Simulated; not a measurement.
# BeHBr (singlet): correlated methods under varied settings at distance Br1–Be2 = 1.764 Å

What do other methods and options give for BeHBr (singlet) at this geometry, and how long do they take?

Program: an electronic-structure code, Gaussian basis. Level of theory: the settings change from run to run. These are calculated values, not measurements.

18 further runs of the same task are left out: 6 for a known fault of the program, 11 that didn't finish, 1 set aside as unsound or not needed.

### Step 1. The system

The geometry derives from a PBE0/def2-TZVP stationary point (not a proven minimum). One bond is set to the value named and the two fragments are kept rigid. No spin-orbit coupling is included. The filled d shell of Br may be among the frozen orbitals whatever the setting's name suggests; the logs give the count.

3 atoms, charge 0, spin multiplicity 1.

Atoms are counted from 1 here; the program's logs count them from 0.

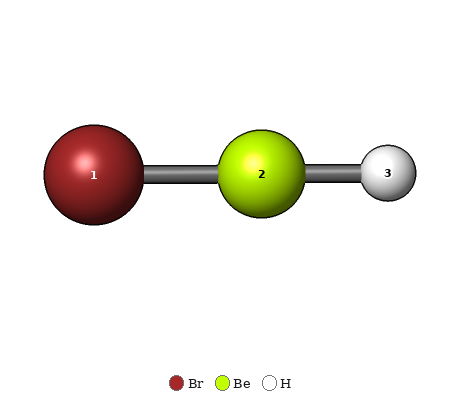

The geometry (bromine red, beryllium green, hydrogen white); atoms are numbered from 1 in the order of the file.

### Step 2. CCSD/cc-pVTZ

in.yaml

```yaml
crystal:
  periodic: [false, false, false]
  atoms:
    - {symbol: Br, position_ang: [0.000000, 0.000000, 1.619600]}
    - {symbol: Be, position_ang: [0.000000, 0.000000, -0.144400]}
    - {symbol: H, position_ang: [0.000000, 0.000000, -1.475200]}
basis:
  gaussian: {orbitals: cc-pVTZ, fitting: {mean_field: def2-universal-jkfit}}
magnetization: {spin_polarized: false}
hamiltonian: {xc: {name: PBE}}
correlation: {method: ccsd, electrons: outside_noble_gas}
```

Command:

```console
$ dft run in.yaml --threads 1 --pin off --events-out ev --progress --plain --max-ram 2393MiB
```

Log:

```text
Functional definition: PBE
  name "PBE"
  cite "Perdew, Burke & Ernzerhof, Phys. Rev. Lett. 77, 3865 (1996) doi:10.1103/PhysRevLett.77.3865"
  parent pbe
  parameter kappa = 0.804
  parameter beta = 0.06672455060314922
  exchange = pbe_x(kappa = kappa, mu = beta*pi^2/3)
  correlation = pbe_c(beta = beta)
335 factors; integrals over basis functions are off by at most 1.1e0 eV
mean field evaluation 1: about -70453.8449 eV, gradient 1.6e1 eV
mean field evaluation 2: about -70453.8454 eV, gradient 1.6e1 eV
mean field evaluation 4: about -70454.6199 eV, gradient 4.4e0 eV
mean field evaluation 8: about -70454.6834 eV, gradient 3.4e-2 eV
mean field -70454.68338131 eV, -2589.1618583635 hartree, gradient 5.6e-6 eV, S^2 0.000000; 0 other end points of the search recorded, 0 dependent functions left out
15 core orbitals not correlated: weight in the atoms' cores, before any rotation towards them, 1.000 or more for the frozen orbitals, at most 0.000 for the correlated occupied ones
reference -70415.28685960 eV, -2587.7140628945 hartree; 5, 5 occupied and 67, 67 virtual orbitals, 335 factors
second order -5.80046885 eV of doubles, -0.16868129 eV of singles
cycle   1  -6.33558065 eV  change   -3.7e-1 eV  update   5.1e-2
cycle   2  -6.47613911 eV  change   -1.4e-1 eV  update   1.6e-2
cycle   3  -6.50998221 eV  change   -3.4e-2 eV  update   5.0e-3
cycle   4  -6.50935772 eV  change    6.2e-4 eV  update   8.6e-4
cycle   5  -6.50933408 eV  change    2.4e-5 eV  update   2.0e-4
cycle   6  -6.50931697 eV  change    1.7e-5 eV  update   5.9e-5
cycle   7  -6.50931945 eV  change   -2.5e-6 eV  update   1.6e-5
cycle   8  -6.50932509 eV  change   -5.6e-6 eV  update   4.0e-6
Total energy: -70421.79618468 eV, -2587.9532761793 hartree
```

It took 0.93 s on 1 thread of Intel Xeon 6975P-C, shared host.

From the report: correlation -6.5093 eV; T1 0.015; largest double amplitude 0.03. The orbitals are Kohn-Sham ones, so correlation energy and T1 don't compare with those on Hartree-Fock orbitals.

### Step 3. NEVPT4(SD)(18,9)/STO-3G

in.yaml

```yaml
crystal:
  periodic: [false, false, false]
  atoms:
    - {symbol: Br, position_ang: [0.000000, 0.000000, 1.619600]}
    - {symbol: Be, position_ang: [0.000000, 0.000000, -0.144400]}
    - {symbol: H, position_ang: [0.000000, 0.000000, -1.475200]}
basis:
  gaussian: {orbitals: STO-3G}
correlation: {method: fic_nevpt4_sd, electrons: all, active_space: {window: {electrons: 18, orbitals: 9}}}
```

The command is unchanged.

Log (excerpt; [...] marks lines left out):

```text
Functional definition: HF
  name "HF"
  cite "Fock, Z. Phys. 61, 126 (1930) doi:10.1007/BF01340294"
  parent pbe
[...]
243 factors; integrals over basis functions are off by at most 1.7e-3 eV
[...]
a density is far from that of the atoms, so the factors are made again for it
254 factors; integrals over basis functions are off by at most 3.8e-5 eV
[...]
mean field -69654.48887250 eV, -2559.7552525560 hartree, gradient 1.7e-6 eV, S^2 0.000000; 1 other end points of the search recorded, 0 dependent functions left out
reference -69654.48887250 eV, -2559.7552525560 hartree; 20, 20 occupied and 4, 4 virtual orbitals, 254 factors
state -69654.48887250 eV, -2559.7552525560 hartree
state -69654.48887250 eV, -2559.7552525560 hartree; corrected -69655.53769292 eV, -2559.7937959954 hartree
WARN: 9 active orbitals are nearly empty or full. The corrections depend on them more than the energy does, and are more stable in an active space without them
Total energy: -69655.53769292 eV, -2559.7937959954 hartree
```

It took 1.3 s on 1 thread of Intel Xeon 6975P-C, shared host; peak memory 0.36 GiB.

From the report: 1 determinant; active occupations 2.00, 2.00, 2.00, 2.00, 2.00, 2.00, 2.00, 2.00, 2.00. The report marks this result as in doubt.

### Step 4. CCSDT on UHF/6-31G

in.yaml

```yaml
crystal:
  periodic: [false, false, false]
  atoms:
    - {symbol: Br, position_ang: [0.000000, 0.000000, 1.619600]}
    - {symbol: Be, position_ang: [0.000000, 0.000000, -0.144400]}
    - {symbol: H, position_ang: [0.000000, 0.000000, -1.475200]}
basis:
  gaussian: {orbitals: 6-31G}
magnetization: {spin_polarized: true, initial_magnetization: 0}
correlation: {method: ccsdt, electrons: outside_noble_gas}
scf: {lower_state_search: off}
output: {forces: true}
```

Launched as before.

Log (excerpt; [...] marks lines left out):

```text
Functional definition: HF
  name "HF"
  cite "Fock, Z. Phys. 61, 126 (1930) doi:10.1007/BF01340294"
  parent pbe
[...]
663 factors; integrals over basis functions are off by at most 1.2e-7 eV
[...]
mean field -70404.10610939 eV, -2587.3031779030 hartree, gradient 1.7e-6 eV, S^2 0.000000; 0 other end points of the search recorded, 0 dependent functions left out
15 core orbitals not correlated: weight in the atoms' cores, before any rotation towards them, 0.999 or more for the frozen orbitals, at most 0.000 for the correlated occupied ones
reference -70404.10610939 eV, -2587.3031779030 hartree; 5, 5 occupied and 20, 20 virtual orbitals, 663 factors
second order -1.72615411 eV of doubles, -0.00000000 eV of singles
cycle   1  -1.95807926 eV  change   -2.3e-1 eV  update   5.7e-2
[...]
cycle  11  -2.13474870 eV  change    1.9e-7 eV  update   5.0e-7
[...]
Total energy: -70406.24085809 eV, -2587.3816284708 hartree
Atom 0 at     0.000000     0.000000     1.619600 Å, force     0.000000    -0.000000     5.577737 eV/Å
Atom 1 at     0.000000     0.000000    -0.144400 Å, force    -0.000000     0.000000    -5.487123 eV/Å
Atom 2 at     0.000000     0.000000    -1.475200 Å, force     0.000000    -0.000000    -0.090614 eV/Å
Dipole moment:     0.000000    -0.000000    -0.005343 e Å
Checks for a lower state left out: starts, cluster_reference, orbital_swaps, neighbouring_geometries, increment
```

Wall time 7.5 s (1 thread of Intel Xeon 6975P-C, shared host); peak memory 0.32 GiB.

From the report: ⟨S²⟩ of the determinant 0.000 (pure singlet: 0.00); correlation -2.1347 eV; T1 0.013; largest double amplitude 0.04.

### Step 5. CCSD(T) on RHF/cc-pVTZ-DK

in.yaml

```yaml
crystal:
  periodic: [false, false, false]
  atoms:
    - {symbol: Br, position_ang: [0.000000, 0.000000, 1.619600]}
    - {symbol: Be, position_ang: [0.000000, 0.000000, -0.144400]}
    - {symbol: H, position_ang: [0.000000, 0.000000, -1.475200]}
basis:
  gaussian: {orbitals: cc-pVTZ-DK}
magnetization: {spin_polarized: false}
correlation: {method: ccsd_t, electrons: outside_noble_gas}
accuracy: high
output: {forces: true}
```

The command is unchanged.

Log (excerpt; [...] marks lines left out):

```text
Functional definition: HF
  name "HF"
  cite "Fock, Z. Phys. 61, 126 (1930) doi:10.1007/BF01340294"
  parent pbe
[...]
1154 factors; integrals over basis functions are off by at most 4.9e-9 eV
[...]
mean field -71286.26514321 eV, -2619.7219244469 hartree, gradient 3.0e-8 eV, S^2 0.000000; 0 other end points of the search recorded, 0 dependent functions left out
15 core orbitals not correlated: weight in the atoms' cores, before any rotation towards them, 1.000 or more for the frozen orbitals, at most 0.000 for the correlated occupied ones
reference -71286.26514321 eV, -2619.7219244469 hartree; 5, 5 occupied and 67, 67 virtual orbitals, 1154 factors
second order -5.68415576 eV of doubles, -0.00000000 eV of singles
cycle   1  -6.12704846 eV  change   -4.4e-1 eV  update   4.9e-2
[...]
cycle  19  -6.29565227 eV  change  -1.2e-10 eV  update  5.3e-10
perturbative correction -0.22056828 eV, -0.0081057346 hartree
[...]
Total energy: -71292.78136375 eV, -2619.9613911351 hartree
Relativity: scalar
Atom 0 at     0.000000     0.000000     1.619600 Å, force    -0.000000    -0.000000     4.745748 eV/Å
Atom 1 at     0.000000     0.000000    -0.144400 Å, force     0.000000     0.000000    -4.810525 eV/Å
Atom 2 at     0.000000     0.000000    -1.475200 Å, force     0.000000    -0.000000     0.064778 eV/Å
Dipole moment:     0.000000     0.000000     0.092478 e Å
```

Wall time 9 s (1 thread of Intel Xeon 6975P-C, shared host); peak memory 0.43 GiB.

From the report: correlation -6.5162 eV; T1 0.009; largest double amplitude 0.03.

### Step 6. CCSDT(Q)/B on RHF/STO-3G

in.yaml, as its differences from that of step 5:

```diff
@@ -7,6 +7,5 @@
 basis:
-  gaussian: {orbitals: cc-pVTZ-DK}
+  gaussian: {orbitals: STO-3G, point_charges: [{charge: -1.00, position_ang: [4.058, 0.678, 0.896]}]}
 magnetization: {spin_polarized: false}
-correlation: {method: ccsd_t, electrons: outside_noble_gas}
-accuracy: high
+correlation: {method: ccsdt_q_b, electrons: all}
 output: {forces: true}
```

Same command.

Log (excerpt; [...] marks lines left out):

```text
Functional definition: HF
  name "HF"
  cite "Fock, Z. Phys. 61, 126 (1930) doi:10.1007/BF01340294"
  parent pbe
[...]
302 factors; integrals over basis functions are off by at most 1.4e-7 eV
[...]
mean field -69654.59271279 eV, -2559.7590686163 hartree, gradient 2.9e-6 eV, S^2 0.000000; 0 other end points of the search recorded, 0 dependent functions left out
reference -69654.59271279 eV, -2559.7590686163 hartree; 20, 20 occupied and 4, 4 virtual orbitals, 302 factors
second order -0.88327624 eV of doubles, -0.00000000 eV of singles
cycle   1  -1.02054626 eV  change   -1.4e-1 eV  update   6.2e-2
[...]
cycle  10  -1.19536191 eV  change    1.6e-6 eV  update   1.3e-6
perturbative correction 0.00292322 eV, 0.0001074264 hartree
[...]
Total energy: -69655.78515147 eV, -2559.8028899297 hartree
Atom 0 at     0.000000     0.000000     1.619600 Å, force    -0.068978    -0.011525     3.705198 eV/Å
Atom 1 at     0.000000     0.000000    -0.144400 Å, force     0.333026     0.055641    -4.218405 eV/Å
Atom 2 at     0.000000     0.000000    -1.475200 Å, force    -0.194531    -0.032502     0.497219 eV/Å
Dipole moment:     0.053595     0.008955     0.284400 e Å
```

It took 37 s on 1 thread of Intel Xeon 6975P-C, shared host; peak memory 0.34 GiB.

From the report: correlation -1.1924 eV; T1 0.007; largest double amplitude 0.05.

### Step 7. All runs side by side

Where basis and cores are those of an earlier RCCSDT(Q)/cc-pVTZ run (-70422.3219 eV), and the state is the same kind, the miss against it is given. † marks a result that the program doubts.

| level | correlated | functions | energy (eV) | from RCCSDT(Q) (meV) | time |
| --- | --- | --- | --- | --- | --- |
| CCSD/cc-pVTZ (on PBE orbitals) | outside noble gas | 87 | -70421.7962 | 525.7 | 0.93 s |
| NEVPT4(SD)(18,9)/STO-3G † | all | 24 | -69655.5377 |  | 1.3 s |
| CCSDT on UHF/6-31G | outside noble gas | 40 | -70406.2409 |  | 7.5 s |
| CCSD(T) on RHF/cc-pVTZ-DK | outside noble gas | 87 | -71292.7814 |  | 9 s |
| CCSDT(Q)/B on RHF/STO-3G (beside a point charge) | all | 24 | -69655.7852 |  | 37 s |

### Step 8. Outcome

```
quantity                                                   value
    runs                                                       5
quickest                  CCSD/cc-pVTZ (on PBE orbitals), 0.93 s
 slowest  CCSDT(Q)/B on RHF/STO-3G (beside a point charge), 37 s
```

Total energies in different bases, with other cores or another treatment of relativity can't be set against each other. CCSDT(Q)/B on RHF/STO-3G (beside a point charge) took 40 times as long as CCSD/cc-pVTZ (on PBE orbitals); the jobs differ in more than the method. Cores frozen from Kohn-Sham orbitals shift the total energy.
